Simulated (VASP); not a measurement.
# Rb2CdSe2O6: phonons from a supercell

How does the lattice of Rb2CdSe2O6 vibrate? The start is a cell from a database of measured crystal structures.

Method: PBE; plane waves and PAW (Cd, Rb_pv, Se, O), in VASP 6.6.1.

## (1) Starting point

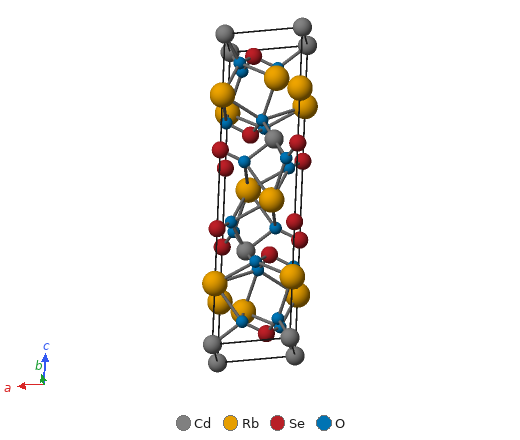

The starting structure, seen from a free direction (cadmium grey, rubidium orange, selenium red, oxygen blue). This picture shows the conventional cell, with its axes. Bonds to atoms that aren't drawn are left out. Some periodic images of atoms are drawn too.

## (2) Relax the host

First cell and atoms are relaxed at a raised cutoff, so that later runs start from this functional's own cell.

Input file INCAR:

```
SYSTEM = Rb2CdSe2O6
PREC = Normal
ENCUT = 520
EDIFF = 1E-05
NELM = 120
ISMEAR = 0
SIGMA = 0.05
LREAL = Auto
ALGO = Fast
GGA = PE
NBANDS = 48
LORBIT = 11
LWAVE = .FALSE.
LCHARG = .FALSE.
KPAR = 2
NCORE = 2
LASPH = .TRUE.
IBRION = 2
NSW = 40
ISIF = 3
EDIFFG = -0.03
POTIM = 0.4
```

Input file POSCAR:

```
Rb2CdSe2O6
1.0
    2.8751500000      1.6599686265      6.5561666667
   -2.8751500000      1.6599686265      6.5561666667
    0.0000000000     -3.3199372529      6.5561666667
Cd Rb Se O
1 2 2 6
Direct
    0.0000000000      0.0000000000      0.0000000000
    0.1962333333      0.1962333333      0.1962333333
    0.8037666667      0.8037666667      0.8037666667
    0.3730833333      0.3730833333      0.3730833333
    0.6269166667      0.6269166667      0.6269166667
    0.2555900000      0.2555900000      0.7167900000
    0.7167900000      0.2555900000      0.2555900000
    0.2555900000      0.7167900000      0.2555900000
    0.2832100000      0.7444100000      0.7444100000
    0.7444100000      0.7444100000      0.2832100000
    0.7444100000      0.2832100000      0.7444100000
```

Input file KPOINTS:

```
Automatic mesh
0
Gamma
3 3 3
0 0 0
```

PAW data sets: Cd, Rb_pv, Se and O (PBE family, release 64).

The run is started by

```console
> mpirun -np 4 vasp_std
```

The program printed:

```text
[banner, memory and clock lines left out]
running    4 mpi-ranks, on    1 nodes
 distrk:  each k-point on    2 cores,    2 groups
 distr:  one band on    2 cores,    1 groups

 POSCAR found type information on POSCAR CdRbSeO
 POSCAR found :  4 types and      11 ions
 LDA part: xc-table for (Slater+PW92), standard interpolation
 POSCAR, INCAR and KPOINTS ok, starting setup
 FFT: planning ... GRIDC
 FFT: planning ... GRID_SOFT
 FFT: planning ... GRID
 WAVECAR not read
 entering main loop
       N       E                     dE             d eps       ncg     rms          rms(c)
DAV:   1     0.572086172892E+03    0.57209E+03   -0.36199E+04   576   0.143E+03
DAV:   2    -0.116902059977E+02   -0.58378E+03   -0.56408E+03   696   0.353E+02
DAV:   3    -0.636310101418E+02   -0.51941E+02   -0.51582E+02   688   0.109E+02
DAV:   4    -0.644527046004E+02   -0.82169E+00   -0.81795E+00   704   0.136E+01
DAV:   5    -0.644633035352E+02   -0.10599E-01   -0.10596E-01   680   0.146E+00    0.278E+01
RMM:   6    -0.530818541270E+02    0.11381E+02   -0.46128E+01   576   0.238E+01    0.147E+01
RMM:   7    -0.531150959245E+02   -0.33242E-01   -0.34040E+00   576   0.691E+00    0.713E+00
RMM:   8    -0.530341198317E+02    0.80976E-01   -0.59744E-01   576   0.350E+00    0.281E+00
RMM:   9    -0.530410624012E+02   -0.69426E-02   -0.11315E-01   579   0.155E+00    0.442E-01
RMM:  10    -0.530423467257E+02   -0.12843E-02   -0.61618E-02   580   0.811E-01    0.382E-01
RMM:  11    -0.530423146825E+02    0.32043E-04   -0.76404E-03   580   0.340E-01    0.105E-01
RMM:  12    -0.530424160255E+02   -0.10134E-03   -0.23277E-03   577   0.180E-01    0.355E-02
RMM:  13    -0.530424244711E+02   -0.84456E-05   -0.56521E-04   576   0.705E-02    0.145E-02
RMM:  14    -0.530424299163E+02   -0.54451E-05   -0.63443E-05   445   0.260E-02
   1 F= -.53042430E+02 E0= -.53042430E+02  d E =-.530424E+02
 curvature:   0.00 expect dE= 0.000E+00 dE for cont linesearch  0.000E+00
 trial: gam= 0.00000 g(F)=  0.538E+00 g(S)=  0.590E+00 ort = 0.000E+00 (trialstep = 0.100E+01)
 search vector abs. value=  0.113E+01
 bond charge predicted
       N       E                     dE             d eps       ncg     rms          rms(c)
DAV:   1    -0.546478961360E+02   -0.16055E+01   -0.13388E+02   592   0.667E+01    0.134E+01
RMM:   2    -0.529926280689E+02    0.16553E+01   -0.71749E+00   576   0.147E+01    0.524E+00
RMM:   3    -0.528167798143E+02    0.17585E+00   -0.84608E-01   576   0.451E+00    0.311E+00
RMM:   4    -0.527619585674E+02    0.54821E-01   -0.20207E-01   576   0.186E+00    0.131E+00
RMM:   5    -0.527612367967E+02    0.72177E-03   -0.29912E-02   586   0.749E-01    0.774E-01
RMM:   6    -0.527590496398E+02    0.21872E-02   -0.87163E-03   576   0.353E-01    0.368E-01
RMM:   7    -0.527589915572E+02    0.58083E-04   -0.14616E-03   578   0.197E-01    0.719E-02
RMM:   8    -0.527590070116E+02   -0.15454E-04   -0.28181E-04   587   0.610E-02    0.481E-02
RMM:   9    -0.527590084079E+02   -0.13963E-05   -0.52897E-05   436   0.312E-02
   2 F= -.52759008E+02 E0= -.52759008E+02  d E =0.283422E+00
[... from here on, the cycles between the ionic steps are left out ...]
   3 F= -.53244749E+02 E0= -.53244749E+02  d E =-.202319E+00
   4 F= -.53244861E+02 E0= -.53244861E+02  d E =-.202431E+00
   5 F= -.53282112E+02 E0= -.53282112E+02  d E =-.372508E-01
   6 F= -.53292424E+02 E0= -.53292424E+02  d E =-.475630E-01
   7 F= -.53292618E+02 E0= -.53292618E+02  d E =-.477570E-01
   8 F= -.53292637E+02 E0= -.53292637E+02  d E =-.477758E-01
   9 F= -.53294542E+02 E0= -.53294542E+02  d E =-.190471E-02
  10 F= -.53295099E+02 E0= -.53295099E+02  d E =-.246229E-02
  11 F= -.53295820E+02 E0= -.53295820E+02  d E =-.720908E-03
  12 F= -.53295867E+02 E0= -.53295867E+02  d E =-.767686E-03
  13 F= -.53296842E+02 E0= -.53296842E+02  d E =-.974841E-03
  14 F= -.53297314E+02 E0= -.53297314E+02  d E =-.144682E-02
 curvature:  -4.84 expect dE=-0.212E-02 dE for cont linesearch -0.272E-03
 ZBRENT: interpolating
 opt :   2.3218  next Energy=   -53.297475 (dE=-0.161E-02)
 bond charge predicted
       N       E                     dE             d eps       ncg     rms          rms(c)
DAV:   1    -0.532979671768E+02   -0.65678E-03   -0.18544E-01   608   0.210E+00    0.187E-01
RMM:   2    -0.532977185136E+02    0.24866E-03   -0.30715E-03   576   0.282E-01    0.884E-02
RMM:   3    -0.532975540994E+02    0.16441E-03   -0.50389E-04   576   0.108E-01    0.311E-02
RMM:   4    -0.532975400040E+02    0.14095E-04   -0.90975E-05   556   0.438E-02    0.114E-02
RMM:   5    -0.532975407828E+02   -0.77881E-06   -0.99615E-06   345   0.149E-02
  15 F= -.53297541E+02 E0= -.53297541E+02  d E =-.167401E-02
 curvature:  -2.88 expect dE=-0.546E-03 dE for cont linesearch -0.115E-04
 trial: gam= 0.20085 g(F)=  0.153E-03 g(S)=  0.364E-04 ort =-0.128E-03 (trialstep = 0.106E+01)
 search vector abs. value=  0.304E-03
 reached required accuracy - stopping structural energy minimisation
```

Wall time 1.7 min (4 MPI ranks of Intel Xeon 6975P-C (Granite Rapids), shared host); peak memory 0.86 GiB.

The logs omit lines about the potential files and the build; timing stands in the text.

OUTCAR, selected parts (step 2):

```text
ion  position               nearest neighbor table
   1  0.000  0.000  0.000-   7 2.33   8 2.33   9 2.33  11 2.33  10 2.33   6 2.33   2 3.86   3 3.86
                             3 4.28   2 4.28   3 4.28   3 4.28   2 4.28   2 4.28
   2  0.196  0.196  0.196-   6 2.97   7 2.97   8 2.97  10 3.12  10 3.12  11 3.12   9 3.12  11 3.12
                             9 3.12   4 3.48   3 3.52   3 3.52   3 3.52   5 3.83   5 3.83   5 3.83
   3  0.804  0.804  0.804-  10 2.97   9 2.97  11 2.97   6 3.12   6 3.12   7 3.12   8 3.12   7 3.12
                             8 3.12   5 3.48   2 3.52   2 3.52   2 3.52   4 3.83   4 3.83   4 3.83
   4  0.373  0.373  0.373-   6 1.69   7 1.69   8 1.69   2 3.48   3 3.83   3 3.83   3 3.83
   5  0.627  0.627  0.627-  10 1.69   9 1.69  11 1.69   3 3.48   2 3.83   2 3.83   2 3.83
   6  0.256  0.256  0.717-   4 1.69   1 2.33   2 2.97   3 3.12   3 3.12
   7  0.717  0.256  0.256-   4 1.69   1 2.33   2 2.97   3 3.12   3 3.12
   8  0.256  0.717  0.256-   4 1.69   1 2.33   2 2.97   3 3.12   3 3.12
   9  0.283  0.744  0.744-   5 1.69   1 2.33   3 2.97   2 3.12   2 3.12
  10  0.744  0.744  0.283-   5 1.69   1 2.33   3 2.97   2 3.12   2 3.12
  11  0.744  0.283  0.744-   5 1.69   1 2.33   3 2.97   2 3.12   2 3.12

  LATTYP: Found a trigonal (rhomboedric) cell.
 ALAT       =     7.3488301603
 COS(alpha) =     0.6938638689

 Subroutine GETGRP returns: Found 12 space group operations
 (whereof 12 operations were pure point group operations)

The static configuration has the point symmetry D_3d.

 Found      6 irreducible k-points:

   k-points           NKPTS =      6   k-points in BZ     NKDIM =      6   number of bands    NBANDS=     48

   dimension x,y,z NGX =    42 NGY =   42 NGZ =   42
   dimension x,y,z NGXF=    84 NGYF=   84 NGZF=   84

   ENCUT  =  520.0 eV  38.22 Ry    6.18 a.u.  13.66 13.66 13.66*2*pi/ulx,y,z

   NELECT =      74.0000    total number of electrons

 k-points in reciprocal lattice and weights: Automatic mesh
   0.00000000  0.00000000  0.00000000       0.037
   0.33333333 -0.00000000 -0.00000000       0.222
   0.33333333  0.33333333 -0.00000000       0.222
  -0.33333333  0.33333333  0.00000000       0.222
   0.33333333  0.33333333  0.33333333       0.074
  -0.33333333  0.33333333  0.33333333       0.222

 average (electrostatic) potential at core
       1 -39.9970       2 -13.1081       3 -13.1081       4 -60.0660       5 -60.0660
       6 -74.5630       7 -74.5630       8 -74.5630       9 -74.5630      10 -74.5630
      11 -74.5630

 E-fermi :  -0.5703

 k-point     1 :       0.0000    0.0000    0.0000
  band No.  band energies     occupation
    ...
     33      -1.1202      2.00000
     34      -1.0973      2.00000
     35      -1.0973      2.00000
     36      -1.0768      2.00000
     37      -0.9389      2.00000
     38       2.6775      0.00000
     39       3.9135      0.00000
     40       3.9135      0.00000
     41       4.2062      0.00000
     42       4.8726      0.00000
    ...

 k-point     2 :       0.3333   -0.0000   -0.0000
  band No.  band energies     occupation
    ...
     33      -1.2641      2.00000
     34      -1.2188      2.00000
     35      -1.1624      2.00000
     36      -1.0489      2.00000
     37      -0.8820      2.00000
     38       3.4168      0.00000
     39       3.9028      0.00000
     40       4.2572      0.00000
     41       4.9456      0.00000
     42       5.2036      0.00000
    ...

 k-point     3 :       0.3333    0.3333   -0.0000
  band No.  band energies     occupation
    ...
     33      -1.2384      2.00000
     34      -1.2004      2.00000
     35      -1.0830      2.00000
     36      -1.0281      2.00000
     37      -0.9049      2.00000
     38       3.4278      0.00000
     39       3.9680      0.00000
     40       4.2589      0.00000
     41       4.7786      0.00000
     42       5.2109      0.00000
    ...

  Total       -0.0005102     -0.0005102     -0.1018574      0.0000000     -0.0000000      0.0000000
  in kB       -0.0040712     -0.0040712     -0.8127838      0.0000000     -0.0000000      0.0000000
  external PRESSURE =      -0.2736421 kB  Pullay stress =       0.0000000 kB

  energy-cutoff  :      520.00
  volume of cell :      200.78
      direct lattice vectors                 reciprocal lattice vectors
     2.929871098  1.691561867  6.752122568     0.170655972  0.098528271  0.049367192
    -2.929871098  1.691561867  6.752122568    -0.170655972  0.098528271  0.049367192
     0.000000000 -3.383123734  6.752122568     0.000000000 -0.197056543  0.049367192

 POSITION                                       TOTAL-FORCE (eV/Angst)
 -----------------------------------------------------------------------------------
      0.00000      0.00000      0.00000         0.000000     -0.000000     -0.000000
      0.00000      0.00000      4.00052         0.000000      0.000000      0.028846
      0.00000      0.00000     16.25585         0.000000     -0.000000     -0.028846
      0.00000      0.00000      7.56310         0.000000     -0.000000     -0.029998
      0.00000      0.00000     12.69327         0.000000      0.000000      0.029998
      0.00000     -1.57098      8.29088         0.000000      0.007878      0.004663
      1.36050      0.78549      8.29088        -0.006823     -0.003939      0.004663
     -1.36050      0.78549      8.29088         0.006823     -0.003939      0.004663
     -1.36050     -0.78549     11.96548         0.006823      0.003939     -0.004663
      0.00000      1.57098     11.96548         0.000000     -0.007878     -0.004663
      1.36050     -0.78549     11.96548        -0.006823      0.003939     -0.004663
 -----------------------------------------------------------------------------------
    total drift:                                0.000000     -0.000000      0.000000

  FREE ENERGIE OF THE ION-ELECTRON SYSTEM (eV)
  ---------------------------------------------------
  free  energy   TOTEN  =       -53.2975407828 eV

  energy  without entropy=      -53.2975407828  energy(sigma->0) =      -53.29754078

 reached required accuracy - stopping structural energy minimisation

 total charge
# of ion       s       p       d       tot
------------------------------------------
    1        0.288   0.213   9.649  10.151
    2        0.046   6.002   0.063   6.110
    3        0.046   6.002   0.063   6.110
    4        1.469   2.050   0.372   3.891
    5        1.469   2.050   0.372   3.891
    6        1.585   3.409   0.000   4.994
    7        1.585   3.409   0.000   4.994
    8        1.585   3.409   0.000   4.994
    9        1.585   3.409   0.000   4.994
   10        1.585   3.409   0.000   4.994
   11        1.585   3.409   0.000   4.994
--------------------------------------------------
tot         12.827  36.770  10.520  60.116

[... 3 further parts left out ...]
```

CONTCAR:

```
Rb2CdSe2O6
   1.00000000000000
     2.9298710975595523    1.6915618669083505    6.7521225684071231
    -2.9298710975595523    1.6915618669083505    6.7521225684071231
     0.0000000000000000   -3.3831237337117761    6.7521225684063513
  Cd              Rb              Se              O
     1     2     2     6
Direct
     0.0000000000000000    0.0000000000000000    0.0000000000000000
     0.1974943100759715    0.1974943100759715    0.1974943100759715
     0.8025056899240286    0.8025056899240286    0.8025056899240288
     0.3733691186420559    0.3733691186420559    0.3733691186420577
     0.6266308813579442    0.6266308813579442    0.6266308813579425
     0.2545122175211573    0.2545122175211573    0.7188686587306565
     0.7188686587306566    0.2545122175211582    0.2545122175211568
     0.2545122175211582    0.7188686587306566    0.2545122175211568
     0.2811313412693432    0.7454877824788417    0.7454877824788432
     0.7454877824788426    0.7454877824788426    0.2811313412693434
     0.7454877824788417    0.2811313412693432    0.7454877824788432
```

The gap is read on the k-mesh alone, so it is an upper bound where the band edges lie off the mesh. The run keeps the 12 symmetry operations of its start, so it cannot find a distortion of lower symmetry.

Step by step:

| step | energy less that of the first step (eV) | largest force (eV/Å) | pressure (GPa) | volume (Å³) |
| --- | --- | --- | --- | --- |
| 1 | 0.0000 | 1.6205 | 6.29 | 187.74 |
| 2 | 0.2834 | 3.2992 | -4.92 | 202.69 |
| 3 | -0.2023 | 0.5764 | 1.22 | 193.20 |
| 4 | -0.2024 | 0.5413 | 1.29 | 193.09 |
| 5 | -0.2397 | 0.2279 | 0.58 | 196.60 |
| 6 | -0.2500 | 0.0593 | 0.12 | 199.24 |
| 7 | -0.2502 | 0.0600 | -0.01 | 199.80 |
| 8 | -0.2502 | 0.0604 | 0.00 | 199.67 |
| 9 | -0.2521 | 0.0561 | 0.05 | 199.84 |
| 10 | -0.2527 | 0.0660 | 0.13 | 199.99 |
| 11 | -0.2534 | 0.1152 | -0.15 | 200.53 |
| 12 | -0.2534 | 0.0895 | -0.12 | 200.43 |
| 13 | -0.2544 | 0.0591 | -0.09 | 200.55 |
| 14 | -0.2549 | 0.0574 | 0.00 | 200.88 |
| 15 | -0.2551 | 0.0300 | -0.03 | 200.78 |

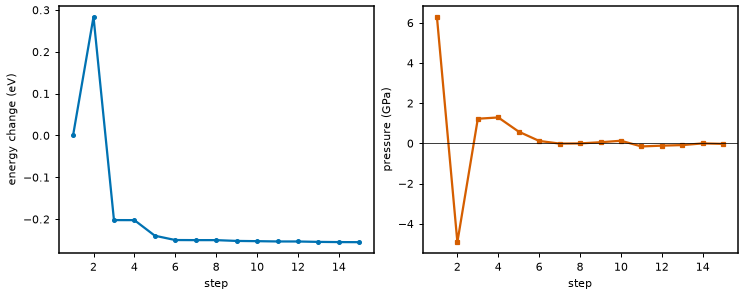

Energy and pressure along the relaxation.

| conventional cell, symmetrised | before | after | change |
| --- | --- | --- | --- |
| a (Å) | 5.750 | 5.860 | +1.9 % |
| b (Å) | 5.750 | 5.860 | +1.9 % |
| c (Å) | 19.669 | 20.256 | +3.0 % |
| volume (Å³/atom) | 17.07 | 18.25 | +6.9 % |

The atoms that moved most (Å, as changes of fractional coordinates times the final cell):

| atom | dx | dy | dz | length |
| --- | --- | --- | --- | --- |
| Rb2 | 0.000 | 0.000 | 0.026 | 0.026 |
| Rb3 | 0.000 | 0.000 | -0.026 | 0.026 |
| O11 | 0.009 | -0.005 | 0.001 | 0.011 |
| O9 | -0.009 | -0.005 | 0.001 | 0.011 |
| O7 | 0.009 | 0.005 | -0.001 | 0.011 |
| O8 | -0.009 | 0.005 | -0.001 | 0.011 |
| O10 | 0.000 | 0.011 | 0.001 | 0.011 |
| O6 | 0.000 | -0.011 | -0.001 | 0.011 |

The relaxed structure:

```cif
data_structure
_symmetry_space_group_name_H-M 'P 1'
_symmetry_Int_Tables_number 1
_cell_length_a 7.5523
_cell_length_b 7.5523
_cell_length_c 7.5523
_cell_angle_alpha 45.654
_cell_angle_beta 45.654
_cell_angle_gamma 45.654
_cell_volume 200.78
loop_
_atom_site_label
_atom_site_type_symbol
_atom_site_fract_x
_atom_site_fract_y
_atom_site_fract_z
_atom_site_occupancy
Cd1 Cd 0.00000 0.00000 0.00000 1
Rb2 Rb 0.19749 0.19749 0.19749 1
Rb3 Rb 0.80251 0.80251 0.80251 1
Se4 Se 0.37337 0.37337 0.37337 1
Se5 Se 0.62663 0.62663 0.62663 1
O6 O 0.25451 0.25451 0.71887 1
O7 O 0.71887 0.25451 0.25451 1
O8 O 0.25451 0.71887 0.25451 1
O9 O 0.28113 0.74549 0.74549 1
O10 O 0.74549 0.74549 0.28113 1
O11 O 0.74549 0.28113 0.74549 1
```

Numbers from this step:

```
electronic cycles              : 94
electrons                      : 74
free energy (TOTEN)            : -53.2975 eV
Fermi energy                   : -0.5703 eV
pressure                       : -0.02736 GPa
metallic                       : no
gap on the k-mesh              : 3.476 eV
least direct gap on the k-mesh : 3.616 eV
```

The run ended after 15 ionic steps, 0.255 eV below its first step, once forces and stress met EDIFFG = -0.03.

(Part 1 of 5 ends here.)

[Lines on the potential files, build, host, timing and source positions are cut from VASP's logs without a mark.]

[Logs are printed without paths, hosts, clocks, repeated set-up lines and the standing remarks that a program may print on its own settings, such as how far it seeks lower states.]

[Hosts, paths, dates, database ids (printed as entryN), source tags and the programs' standing remarks are cut or masked in the printed files.]

[Runs that stopped without an error message from VASP are left out.]
